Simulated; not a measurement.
# Thermal expansion of InAs

InAs (space group F4̄3m, No. 216), a = 6.111 Å. Computed with PBE+D3(BJ) phonons from the program in the quasi-harmonic approximation.

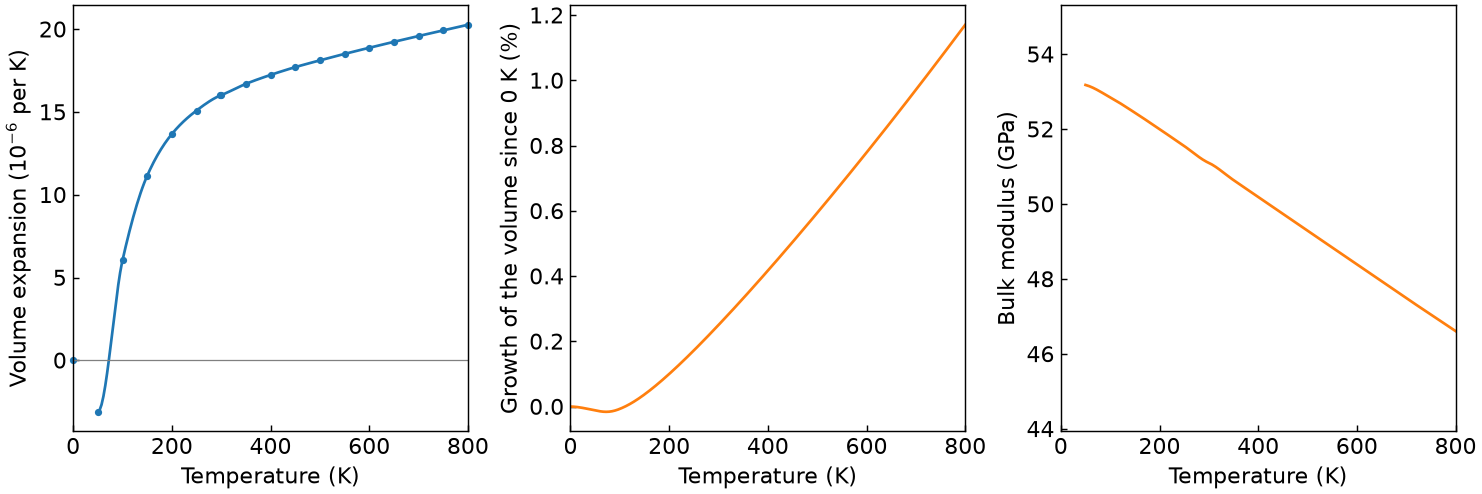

At 300 K the volume grows by 16.0 × 10⁻⁶ per kelvin, which is 5.3 × 10⁻⁶ for a length. Below about 70 K the coefficient is negative: there the crystal contracts as it warms. From 0 to 800 K the volume grows by 1.17 % in all. The bulk modulus falls from 53 GPa near 0 K to 47 GPa at 800 K. These are quasi-harmonic values: phonons at several volumes, no other anharmonic effects.

Run time: 23 min on 8 threads of Arm Neoverse V2, shared host (DFPT phonons and thermal expansion, PBE+D3(BJ), InAs, 2 atoms, k-mesh 12×12×12, cutoff 487.2 eV, q-mesh 4×4×4).
